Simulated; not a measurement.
NaSrSnSbO6: single-point calculation

The run: single-point calculation of NaSrSnSbO6 (P1, 10 atoms in the cell). Method and program: DFT PBE, scalar-relativistic, plane waves, PAW, no spin polarisation.

The structure derives from a Materials Project entry. Figures and captions count atoms from 1; the log counts them from 0 in places.

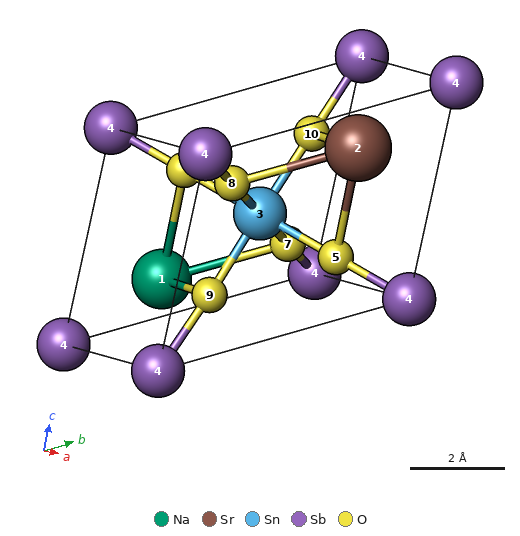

*The structure as given in the input (ball-and-stick view of the cell of the calculation, set on other vectors, seen slightly off an axis; atoms are numbered from 1 in the order of the input).*

Key numbers:

- outcome: converged
- space group (tolerance 0.01 Å): P1 (1)
- electrons treated: 84
- free energy: −20947.1274 eV
- Fermi energy: 8.242 eV
- gap on the k-point mesh: 0.08 eV
- pressure: −0.12 GPa
- largest force (length of the vector): 0.293 eV/Å
- hardware: 2 threads of Arm Neoverse V1, 112 GiB of memory available, shared host
- wall time: 97 s (CPU time 3.2 min)
- peak memory: 0.77 GiB

Input:
```yaml
crystal:
  lattice:
    - [0.0, 4.04014185, 4.04014185]
    - [4.04014185, 0.0, 4.04014185]
    - [4.04014185, 4.04014185, 0.0]
  atoms:
    - { symbol: Na, position: [0.25, 0.25, 0.25] }
    - { symbol: Sr, position: [0.75, 0.75, 0.75] }
    - { symbol: Sn, position: [0.5, 0.5, 0.5] }
    - { symbol: Sb, position: [0.0, 0.0, 0.0] }
    - { symbol: O, position: [0.75425211, 0.24574789, 0.24574789] }
    - { symbol: O, position: [0.24574789, 0.75425211, 0.75425211] }
    - { symbol: O, position: [0.75425211, 0.75425211, 0.24574789] }
    - { symbol: O, position: [0.24574789, 0.24574789, 0.75425211] }
    - { symbol: O, position: [0.2581236931, 0.7666279131, 0.2333720869] }
    - { symbol: O, position: [0.75425211, 0.24574789, 0.75425211] }
basis:
  ecutwfc: 420
  fft_grid_basis: typed
kpoints:
  mp_grid: { grid: [6, 6, 6] }
hamiltonian:
  xc: pbe
  pseudopotentials: { kind: paw }
scf:
  occupations: { method: gaussian, width: 0.05 }
output:
  forces: true
  stress: true
  eigenvalues: true
  bader: true
  write_density: true
  volumetric_format: npy
```

Run as:
```bash
dft run input.yaml --threads 2 --pin off --max-ram 4096MiB --backend cpu --events-out ev --progress --plain --runs-dir out
```

Output:
```
Engine: dft, aarch64-unknown-linux-gnu
Pseudopotentials: kind: paw
Pseudopotential: Na, paw, valence charge 9, recommended cutoff 420 eV (normal), Na.paw
Pseudopotential: Sr, paw, valence charge 10, recommended cutoff 420 eV (normal), Sr.paw
Pseudopotential: Sn, paw, valence charge 14, recommended cutoff 420 eV (normal), Sn.paw
Pseudopotential: Sb, paw, valence charge 15, recommended cutoff 420 eV (normal), Sb.paw
Pseudopotential: O, paw, valence charge 6, recommended cutoff 420 eV (normal), O.paw
Functional definition: PBE
  parameter kappa = 0.804
  parameter beta = 0.06672455060314922
  exchange = pbe_x(kappa = kappa, mu = beta*pi^2/3)
  correlation = pbe_c(beta = beta)
Crystal: 10 atoms, lattice volume = 131.892 Å³
Basis set: ecut = 420 eV, 2637 PW (Γ), exchange–correlation on 80×80×80 points (8 copies of the dense FFT grid, shifted against one another)
Bands: 52, of which v1, the nominal top of the filled ones, is band 42 counted from 1 (41 counted from 0)
Symmetry: 1 space group operations
Space group: P1 (ITA 1), of the structure as read, at distance tolerance 5.1e-5 Å
k-points: 112 of 216 (time reversal used)
Non-local potential: Na, projectors of the file, l = 0: 3, l = 1: 2, l = 2: 1
Non-local potential: Sr, projectors of the file, l = 0: 3, l = 1: 2, l = 2: 2
Non-local potential: Sn, projectors of the file, l = 0: 2, l = 1: 2, l = 2: 2, l = 3: 2
Non-local potential: Sb, projectors of the file, l = 0: 2, l = 1: 2, l = 2: 2, l = 3: 2
Non-local potential: O, projectors of the file, l = 0: 2, l = 1: 2, l = 2: 1
PAW form: soft (Blöchl's): semilocal exchange-correlation on the pseudo side does not see the compensation charge
PAW one-centre angular grid: Na, 110 points (default); XC on 64 Gauss nodes
PAW one-centre angular grid: Sr, 110 points (default); XC on 64 Gauss nodes
PAW one-centre angular grid: Sn, 590 points (default); XC on 64 Gauss nodes
PAW one-centre angular grid: Sb, 590 points (default); XC on 64 Gauss nodes
PAW one-centre angular grid: O, 110 points (default); XC on 64 Gauss nodes
Initial density: superposition of atomic densities (neutral atoms: chi_scale 0, normalization atom), corrected by the library's trained network
Initial wavefunctions: pseudopotential atomic-orbital guess
Functional: x = pbe(κ = 0.804, μ = 0.2195149727645171), c = pbe(β = 0.06672455060314922)
SCF iter   1: F=—  HF=-20947.125428 eV  |F-HF|=—  |Δ(HF+E_count)|=         —  Δρ=1.55e-3  dr2=1.79e-3  ethr=1.77e-3  ⟨swp⟩=7.6  Hψ=28088  notcnv=0  defer=122
preconditioner: auto → Resta (q_TF=auto, 2.531 Å⁻¹)  ε∞=3.1  [insulator: Δε(μ)=0.103 eV  Ē_g=19.789 eV  σ=0.050 eV  W_gap=0.81  n_scr=26 (ndim 8)  ℏωp=28.9 eV  f_vac=0.022  D(μ)=0.17/eV (n_scr^D=0)  ε∞_Penn≈3.1]
SCF iter   2: F=—  HF=-20947.127252 eV  |F-HF|=—  |Δ(HF+E_count)|=   1.82e-3  Δρ=1.00e-3  dr2=9.74e-4  ethr=2.13e-6  ⟨swp⟩=3.0  Hψ=12253  notcnv=0  defer=193
SCF iter   3: F=—  HF=-20947.127333 eV  |F-HF|=—  |Δ(HF+E_count)|=   8.18e-5  Δρ=4.34e-4  dr2=2.13e-4  ethr=1.16e-6  ⟨swp⟩=2.0  Hψ=7336  notcnv=0  defer=94
automatic band count: iteration 3 solves 51 bands in place of 52: the levels show a gap, and the empty bands left out lie too high to hold charge; the band table lists the bands solved (type scf.n_extra_bands for more)
SCF iter   4: F=—  HF=-20947.127357 eV  |F-HF|=—  |Δ(HF+E_count)|=   2.32e-5  Δρ=1.23e-4  dr2=1.25e-5  ethr=2.53e-7  ⟨swp⟩=2.0  Hψ=7831  notcnv=0  defer=94
SCF iter   5: F=—  HF=-20947.127357 eV  |F-HF|=—  |Δ(HF+E_count)|=   6.78e-7  Δρ=4.09e-5  dr2=1.85e-6  ethr=1.48e-8  ⟨swp⟩=2.0  Hψ=10276  notcnv=0  defer=94
SCF iter   6: F=—  HF=-20947.127358 eV  |F-HF|=—  |Δ(HF+E_count)|=   3.75e-7  Δρ=2.68e-5  dr2=8.57e-7  ethr=2.20e-9  ⟨swp⟩=2.2  Hψ=8436  notcnv=0  defer=94
SCF iter   7: F=-20947.127358 eV  HF=-20947.127358 eV  |F-HF|=7.09e-9  |Δ(HF+E_count)|=   8.06e-8  Δρ=5.69e-6  dr2=6.39e-8  ethr=1.19e-10  ⟨swp⟩=10.6  Hψ=28660  notcnv=0
SCF 1 converged in 7 iterations: F = -20947.127358 eV  dr2 = 6.39e-8
  greatest PAW one-centre occupation: 0.999 electrons in one spin orbital (limit 2), on the Na atom at site 0 (counted from 0), in its partial waves of l = 0
```

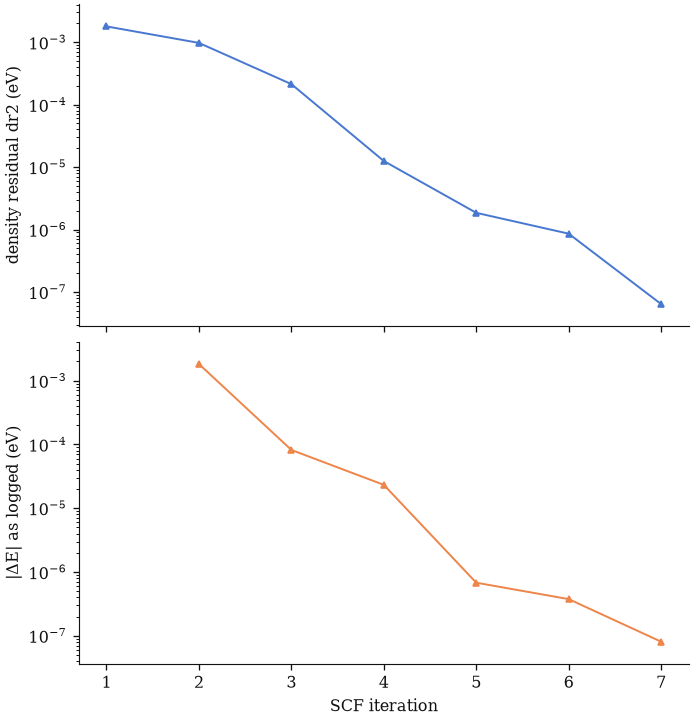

*Convergence of the self-consistent field: density residual dr2 and size of the energy change against the SCF iteration.*

The residual falls at every step.

```
SCF converged after 7 iterations
Free energy (F): -20947.127358 eV
Harris-Foulkes:  -20947.127358 eV  (|F-HF|=7.09e-9)
Internal energy: -20947.127040 eV  (E = F + TS)
E sigma→0 (E₀):  -20947.127199 eV
Entropy (-TS):   -0.000318 eV (-0.032 meV/atom)
Fermi energy:    8.241720 eV
--- Per-component energies (eV) ---
  E_band       = -491.275100
  E_kinetic    = 1819.751645
  E_local      = -6186.179195  (includes V_loc(G=0)·N_el)
  E_nonlocal   = 948.327711
  E_hartree    = 2538.980787
  E_xc         = -1174.461741
  E_vxc        = -969.034032  (∫ρ·V_xc dr)
  E_paw        = -12641.668963  (= ΣΔE_a)
  E_vpaw       = -1182.108925  (= ΣTr[D̂ρ^β])
  E_aug_tail   = 0.014605  (compensation charges beyond the density's cutoff)
  E_ewald      = -6251.891888
  E_smearing   = -0.000318  (= −TS)
  E_closure    = 0.000000  (closes the sum)
  Σ components = -20947.127358   (vs F -20947.127358, Δ=0.00e0)
--- Forces (eV/Å), atoms counted from 1 ---
  atom   1  Na    -0.05675872     0.00002181    -0.03245489
  atom   2  Sr     0.08188890    -0.00002821    -0.03225567
  atom   3  Sn    -0.00069047    -0.01179301    -0.03833622
  atom   4  Sb    -0.00377117     0.01003693     0.04700493
  atom   5  O      0.03809244    -0.00333474    -0.03086587
  atom   6  O     -0.04364421     0.00579065    -0.03104192
  atom   7  O     -0.00446216     0.20773216     0.11407390
  atom   8  O     -0.00473435    -0.21277485     0.20153032
  atom   9  O     -0.00593561     0.04645150    -0.20666469
  atom  10  O     -0.00000453    -0.04210267     0.00900001
  max |Σ_I F_I| component: 1.99e-5 eV/Å
--- Stress (GPa, compression-positive) ---
       -0.093659       0.017352      -0.019506
        0.017352      -0.182713      -0.178022
       -0.019506      -0.178022      -0.075620
  P = ⅓ Tr σ = -0.1173 GPa (-1.173 kbar)
--- Band table (eV; the first three rows and the last of 112) ---
  k-point 0: bands = ["-41.7810", "-24.8325", "-20.5664", "-20.5650", "-20.3550", "-20.3529", "-20.3491", "-13.6963", "-13.6961", "-13.6955", "-12.5612", "-12.5581", "-12.0309", "-12.0301", "-12.0263", "-10.4951", "-8.8062", "-8.7976", "-8.7888", "-7.2232", "-7.2123", "-6.9069", "-6.9061", "-6.8963", "-2.0900", "2.5086", "2.5092", "2.5155", "5.3424", "5.3491", "5.3561", "6.8628", "6.8685", "7.0600", "7.0751", "7.0777", "7.1243", "7.1275", "7.1375", "8.1128", "8.1768", "8.1818", "8.2637", "13.5964", "13.7995", "13.8226", "13.8319", "14.7744", "14.7798", "16.4783", "16.8688"]
  k-point 1: bands = ["-41.7810", "-24.8323", "-20.5664", "-20.5649", "-20.3549", "-20.3528", "-20.3491", "-13.6971", "-13.6964", "-13.6961", "-12.5688", "-12.5658", "-12.0307", "-12.0298", "-12.0260", "-10.4331", "-8.9621", "-8.7207", "-8.7059", "-7.3877", "-7.3750", "-6.8450", "-6.8390", "-6.8187", "-1.8100", "2.1264", "2.7395", "2.7744", "5.3010", "5.4006", "5.4131", "6.5084", "6.5173", "6.5625", "6.9013", "6.9280", "7.1293", "7.1468", "7.1525", "8.0078", "8.0150", "8.1008", "9.0932", "13.7791", "13.9523", "14.2376", "14.2769", "14.9779", "15.0001", "16.2047", "16.7631"]
  k-point 2: bands = ["-41.7810", "-24.8317", "-20.5664", "-20.5649", "-20.3547", "-20.3527", "-20.3490", "-13.6995", "-13.6969", "-13.6967", "-12.5838", "-12.5809", "-12.0304", "-12.0293", "-12.0253", "-10.2622", "-9.3223", "-8.4825", "-8.4620", "-7.7282", "-7.7077", "-6.7716", "-6.7650", "-6.6847", "-1.0797", "1.2249", "3.4035", "3.4638", "5.2296", "5.3823", "5.4342", "5.8143", "5.8385", "5.8597", "6.5276", "6.5589", "7.2208", "7.2328", "7.2956", "7.7400", "7.7496", "7.9110", "10.5324", "13.2769", "14.7524", "14.8963", "14.9341", "15.6835", "15.7042", "15.8271", "17.2929"]
  k-point 111: bands = ["-41.7810", "-24.8315", "-20.5663", "-20.5649", "-20.3548", "-20.3526", "-20.3488", "-13.7007", "-13.6973", "-13.6969", "-12.5914", "-12.5872", "-12.0298", "-12.0289", "-12.0256", "-10.1016", "-9.5785", "-8.2070", "-8.1735", "-8.0526", "-8.0113", "-6.7448", "-6.7404", "-6.6216", "-0.3340", "0.4045", "4.2219", "4.2539", "4.6167", "4.6523", "5.2028", "5.5585", "5.8915", "5.9145", "6.2298", "6.2643", "7.3085", "7.3105", "7.4516", "7.5957", "7.6162", "7.7487", "11.9495", "12.1230", "15.0981", "15.1093", "15.4204", "15.6940", "16.3158", "16.3329", "17.2538"]
--- Bader charges: 10 sites ---
  site symbol  charge [e]  shift [e]
     0     Na      0.8939     0.0000
     1     Sr      1.6138     0.0000
     2     Sn      2.5256     0.0154
     3     Sb      2.9723     0.0161
     4      O     -1.3351     0.0053
     5      O     -1.3352     0.0053
     6      O     -1.3337     0.0053
     7      O     -1.3349     0.0053
     8      O     -1.3316     0.0052
     9      O     -1.3350     0.0053
  estimated error of the sums over rays = 8.6e-4 e
```

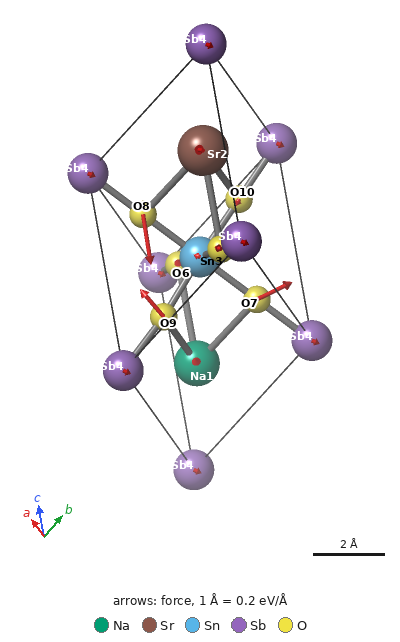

*Forces on the atoms as red arrows (ball-and-stick view of the cell of the calculation, set on other vectors, seen at an oblique angle; atoms are numbered from 1 in the order of the input).*

The largest act on O8 (0.29 eV/Å); O7 (0.24 eV/Å); O9 (0.21 eV/Å); Sr2 (0.09 eV/Å). The geometry is not a stationary point of this energy.

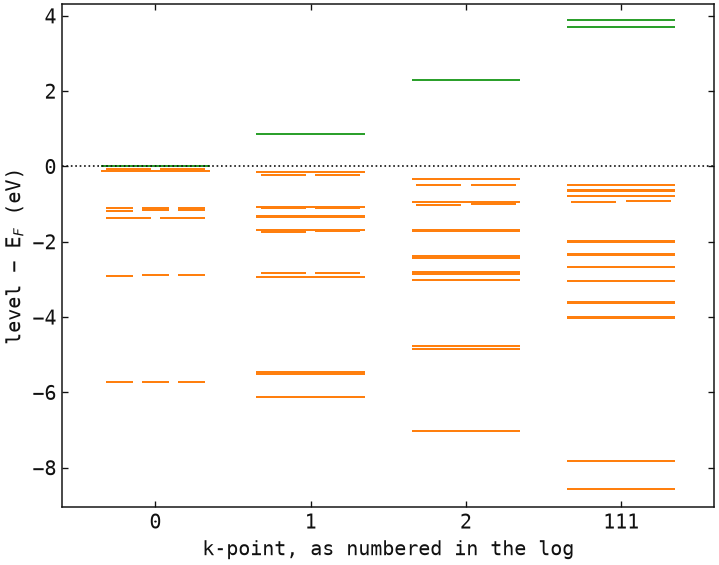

*Kohn–Sham levels near the Fermi level (dotted) at the few k-points that the log prints; levels within 0.02 eV of each other stand side by side.*

Among these points the highest filled and lowest empty levels are 0.08 eV apart, which is the gap on the mesh.
